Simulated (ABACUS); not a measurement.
Fields calculation of Ac (part 1 of 2)

Ac (Fm-3m, 1 atom in the cell), computed with Kohn-Sham DFT of a periodic cell, HLE16, unnamed-code NC PBE, unnamed-code NC actinides, no spin polarisation (ABACUS 3.10.1).

The structure derives from an entry of the Crystallography Open Database.

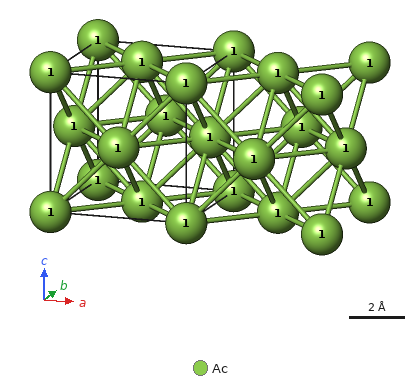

The structure as given in the input (ball-and-stick view of the cell 4 times as large as that of the calculation, set on its symmetry axes, repeated 2 × 1 × 1, seen slightly off an axis; atoms are numbered from 1 in the order of the input). An atom can appear more than once, as a periodic image. Near neighbours in the periodic cell (some may lie outside the picture): Ac has 12 Ac at 3.76 Å.

**Input file**
```
INPUT_PARAMETERS
suffix              Ac
calculation         scf
basis_type          lcao
pseudo_dir          ./
orbital_dir         ./
symmetry            1
dft_functional      GGA_XC_HLE16
ecutwfc             100
pseudo_rcut         7
nspin               1
nbands              15
ks_solver           genelpa
smearing_method     fd
smearing_sigma      0.00734986
scf_thr             1e-07
scf_nmax            100
mixing_type         broyden
mixing_beta         0.7
cal_force           1
cal_stress          1
out_mul             1
out_chg             1
out_pot             2
out_elf             1
```

**File STRU**
```
ATOMIC_SPECIES
Ac 227.0277 Ac.upf

NUMERICAL_ORBITAL
Ac_confined-atom_6au_3s2p3d1f.orb

LATTICE_CONSTANT
1.8897261246

LATTICE_VECTORS
0.0000000000 2.6555000000 2.6555000000
2.6555000000 0.0000000000 2.6555000000
2.6555000000 2.6555000000 0.0000000000

ATOMIC_POSITIONS
Cartesian

Ac
0.0
1
0.0000000000 0.0000000000 0.0000000000 1 1 1
```

**File KPT**
```
K_POINTS
0
Gamma
8 8 8 0 0 0
```

Command:
```bash
OMP_NUM_THREADS=1 mpirun -np 4 abacus > log
```

**The program's output**
```
ABACUS v3.10.1

               Atomic-orbital Based Ab-initio Computation at UStc

 ------------------------------------------------------------------------------------

 READING GENERAL INFORMATION
                           global_out_dir = OUT.Ac/
                           global_in_card = INPUT
                               pseudo_dir = ./
                              orbital_dir = ./
                                    DSIZE = 4
                                    GSIZE = 1

 READING UNITCELL INFORMATION
                                    ntype = 1
                  lattice constant (Bohr) = 1.88973
              lattice constant (Angstrom) = 1

 READING ATOM TYPE 1
                               atom label = Ac
                      L=0, number of zeta = 3
                      L=1, number of zeta = 2
                      L=2, number of zeta = 3
                      L=3, number of zeta = 1
             number of atom for this type = 1

                        TOTAL ATOM NUMBER = 1
CARTESIAN COORDINATES ( UNIT =       1.889726124600 Bohr ).
    atom                   x                   y                   z     mag                  vx                  vy                  vz
tauc_Ac1            0.0000000000        0.0000000000        0.0000000000  0.0000        0.0000000000        0.0000000000        0.0000000000

                          Volume (Bohr^3) = 252.735
                             Volume (A^3) = 37.4514

 Lattice vectors: (Cartesian coordinate: in unit of a_0)
                   +0             +2.6555             +2.6555
              +2.6555                  +0             +2.6555
              +2.6555             +2.6555                  +0
 Reciprocal vectors: (Cartesian coordinate: in unit of 2 pi/a_0)
            -0.188288           +0.188288           +0.188288
            +0.188288           -0.188288           +0.188288
            +0.188288           +0.188288           -0.188288
 The esolver type has been set to : ksdft_lcao

                PAO radial cut off (Bohr) = 7

 Read in pseudopotential file is Ac.upf
                     pseudopotential type = NC
          exchange-correlation functional = PBE
                 nonlocal core correction = 1
                        valence electrons = 21
                                     lmax = 3
                           number of zeta = 5
                     number of projectors = 8
                           L of projector = 0
                           L of projector = 0
                           L of projector = 1
                           L of projector = 1
                           L of projector = 2
                           L of projector = 2
                           L of projector = 3
                           L of projector = 3
 XC functional updated to : GGA_XC_HLE16
          exchange-correlation functional = GGA_XC_HLE16
     initial pseudo atomic orbital number = 15

 SETUP THE ELECTRONS NUMBER
            electron number of element Ac = 21
      total electron number of element Ac = 21
            AUTOSET number of electrons:  = 21
                           occupied bands = 11
                                   NLOCAL = 31
                                   NBANDS = 15
                                   NBANDS = 15
                                   NLOCAL = 31

%%%%%%%%%%%%%%%%%%%%%%%%%%%%%%%%%%%%%%%%%%%%%%%%%%%%%%%%%%%%%%%%%%%%%%%%%%%%%%%%%%%%%%%%%%%%%%%%%%%%%%%%%%
 Warning: the number of valence electrons in pseudopotential > 3 for Ac: [Rn] 6d1 7s2
 Pseudopotentials with additional electrons can yield (more) accurate outcomes, but may be less efficient.
 If you're confident that your chosen pseudopotential is appropriate, you can safely ignore this warning.
%%%%%%%%%%%%%%%%%%%%%%%%%%%%%%%%%%%%%%%%%%%%%%%%%%%%%%%%%%%%%%%%%%%%%%%%%%%%%%%%%%%%%%%%%%%%%%%%%%%%%%%%%%

 SETUP THE PLANE WAVE BASIS
 energy cutoff for charge/potential (unit:Ry) = 400
            fft grid for charge/potential = [ 45, 45, 45 ]
                        fft grid division = [ 3, 3, 3 ]
        big fft grid for charge/potential = [ 15, 15, 15 ]
                                     nbxx = 900
                                     nrxx = 24300

 SETUP PLANE WAVES FOR CHARGE/POTENTIAL
                    number of plane waves = 34327
                         number of sticks = 1393

 PARALLEL PW FOR CHARGE/POTENTIAL
     PROC   COLUMNS(POT)             PW
        1            348           8582
        2            348           8581
        3            349           8583
        4            348           8581
 --------------- sum -------------------
        4           1393          34327
                            number of |g| = 341
                                  max |g| = 36.1261
                                  min |g| = 0.106358

----------- Double Check Mixing Parameters Begin ------------
mixing_type: broyden
mixing_beta: 0.7
mixing_gg0: 1
mixing_gg0_min: 0.1
mixing_ndim: 8
----------- Double Check Mixing Parameters End ------------

 LATTICE VECTORS: (CARTESIAN COORDINATE: IN UNIT OF A0)
                   +0             +2.6555             +2.6555
              +2.6555                  +0             +2.6555
              +2.6555             +2.6555                  +0
                       right hand lattice = 1
                                   NORM_A = 3.75544
                                   NORM_B = 3.75544
                                   NORM_C = 3.75544
                           ALPHA (DEGREE) = 60
                           BETA  (DEGREE) = 60
                           GAMMA (DEGREE) = 60

 The lattice vectors have been changed (STRU_SIMPLE.cif)

(for optimal symmetric configuration:)
                             BRAVAIS TYPE = 3
                     BRAVAIS LATTICE NAME = 03. Cubic F (face-centered)
                                    ibrav = 3
                                    IBRAV = 3
                                  BRAVAIS = FACE CENTERED CUBIC
                       LATTICE CONSTANT A = 5.311
Original cell was already a primitive cell.
                        ROTATION MATRICES = 48
              PURE POINT GROUP OPERATIONS = 48
                   SPACE GROUP OPERATIONS = 48
                              POINT GROUP = O_h
               POINT GROUP IN SPACE GROUP = O_h

 SETUP K-POINTS
                                    nspin = 1
                   Input type of k points = Monkhorst-Pack(Gamma)
                                   nkstot = 512
                       right hand lattice = 1
(for reciprocal lattice: )
                             BRAVAIS TYPE = 2
                     BRAVAIS LATTICE NAME = 02. Cubic I (body-centered)
                                    ibrav = 2
                       right hand lattice = 1
(for k-lattice: )
                             BRAVAIS TYPE = 2
                     BRAVAIS LATTICE NAME = 02. Cubic I (body-centered)
                                    ibrav = 2
                       right hand lattice = 1
                        ROTATION MATRICES = 48
                               nkstot_ibz = 29
K-POINTS REDUCTION ACCORDING TO SYMMETRY
     IBZ    DIRECT_X    DIRECT_Y    DIRECT_Z  WEIGHT  ibz2bz
       1  0.00000000  0.00000000  0.00000000  0.0020       0
       2  0.12500000  0.12500000  0.12500000  0.0156       1
       3  0.25000000  0.25000000  0.25000000  0.0156       2
       4  0.37500000  0.37500000  0.37500000  0.0156       3
       5  0.50000000  0.50000000  0.50000000  0.0078       4
       6  0.12500000  0.12500000  0.00000000  0.0117       9
       7  0.25000000  0.25000000  0.12500000  0.0469      10
       8  0.37500000  0.37500000  0.25000000  0.0469      11
       9  0.50000000  0.50000000  0.37500000  0.0469      12
      10  0.50000000  0.37500000  0.37500000  0.0469      13
      11  0.37500000  0.25000000  0.25000000  0.0469      14
      12  0.12500000  0.12500000  0.25000000  0.0234      15
      13  0.25000000  0.25000000  0.00000000  0.0117      18
      14  0.37500000  0.37500000  0.12500000  0.0469      19
      15  0.50000000  0.50000000  0.25000000  0.0469      20
      16 -0.37500000  0.37500000  0.37500000  0.0469      21
      17  0.50000000  0.25000000  0.25000000  0.0234      22
      18  0.37500000  0.37500000  0.00000000  0.0117      27
      19  0.50000000  0.50000000  0.12500000  0.0469      28
      20 -0.25000000  0.37500000  0.37500000  0.0234      29
      21  0.50000000  0.50000000  0.00000000  0.0059      36
      22  0.37500000  0.25000000  0.12500000  0.0469      83
      23  0.50000000  0.37500000  0.25000000  0.0938      84
      24  0.50000000  0.37500000 -0.37500000  0.0469      85
      25  0.50000000  0.37500000  0.12500000  0.0469      92
      26  0.50000000  0.37500000 -0.25000000  0.0938      93
      27 -0.37500000  0.37500000  0.25000000  0.0469      94
      28 -0.12500000  0.50000000  0.37500000  0.0234     101
      29  0.50000000  0.25000000 -0.25000000  0.0117     166

                               nkstot now = 29
[... K-POINTS DIRECT COORDINATES: 29 rows ...]

           k-point number in this process = 29
       minimum distributed K point number = 29
[... stars of the k points ...]

[... K-POINTS CARTESIAN COORDINATES: 29 rows ...]

[... K-POINTS DIRECT COORDINATES: 29 rows ...]

 SETUP PLANE WAVES FOR WAVE FUNCTIONS
     energy cutoff for wavefunc (unit:Ry) = 100
              fft grid for wave functions = [ 45, 45, 45 ]
                    number of plane waves = 5577
                         number of sticks = 421

 PARALLEL PW FOR WAVE FUNCTIONS
     PROC   COLUMNS(POT)             PW
        1            105           1394
        2            105           1394
        3            106           1395
        4            105           1394
 --------------- sum -------------------
        4            421           5577

 SET NONLOCAL PSEUDOPOTENTIAL PROJECTORS
 max number of nonlocal projetors among all species is 8

 -------------------------------------------
 SELF-CONSISTENT
 -------------------------------------------

 SETUP SEARCHING RADIUS FOR PROGRAM TO SEARCH ADJACENT ATOMS
                  longest orb rcut (Bohr) = 6
   longest nonlocal projector rcut (Bohr) = 2.22
                     search radius (Bohr) = 16.4
              searching radius is (Bohr)) = 16.4
         searching radius unit is (Bohr)) = 1.89
                         PeriodicBoundary = 1
                        Radius(unit:lat0) = 8.7
                                   glayer = [ 4, 4, 4 ]
                             glayer_minus = [ 3, 3, 3 ]

Find the coordinate range of the input atom(unit:lat0).
                                  min_tau = [ -15.9, -15.9, -15.9 ]
                                  max_tau = [ 15.9, 15.9, 15.9 ]
                                BoxNumber = [ 7, 7, 7 ]

 SETUP EXTENDED REAL SPACE GRID FOR GRID INTEGRATION
                          real space grid = [ 45, 45, 45 ]
                 big cell numbers in grid = [ 15, 15, 15 ]
             meshcell numbers in big cell = [ 3, 3, 3 ]
                        extended fft grid = [ 16, 16, 16 ]
                dimension of extened grid = [ 48, 48, 48 ]
                            UnitCellTotal = 125
              Atom number in sub-FFT-grid = 1
    Local orbitals number in sub-FFT-grid = 31
                                ParaV.nnr = 14080
                                 init_chg = atomic

 LCAO ALGORITHM --------------- ION=   1  ELEC=   1--------------------------------

 Density error is 0.0183054275264
----------------------------------------------------------
     Energy           Rydberg                 eV
----------------------------------------------------------
 E_KohnSham     -318.6001147917      -4334.7769446211
 E_Harris       -317.6641241341      -4322.0421384032
 E_Fermi        1.0548179545         14.3515345340
----------------------------------------------------------

 LCAO ALGORITHM --------------- ION=   1  ELEC=   2--------------------------------

 Density error is 0.00686779904601
----------------------------------------------------------
     Energy           Rydberg                 eV
----------------------------------------------------------
 E_KohnSham     -318.6018788051      -4334.8009452549
 E_Harris       -318.4409984340      -4332.6120555118
 E_Fermi        1.0619515286         14.4485917891
----------------------------------------------------------

 LCAO ALGORITHM --------------- ION=   1  ELEC=   3--------------------------------

 Density error is 0.00167951064083
----------------------------------------------------------
     Energy           Rydberg                 eV
----------------------------------------------------------
 E_KohnSham     -318.6020055227      -4334.8026693366
 E_Harris       -318.5990070412      -4334.7618729023
 E_Fermi        1.0644544874         14.4826462906
----------------------------------------------------------
```
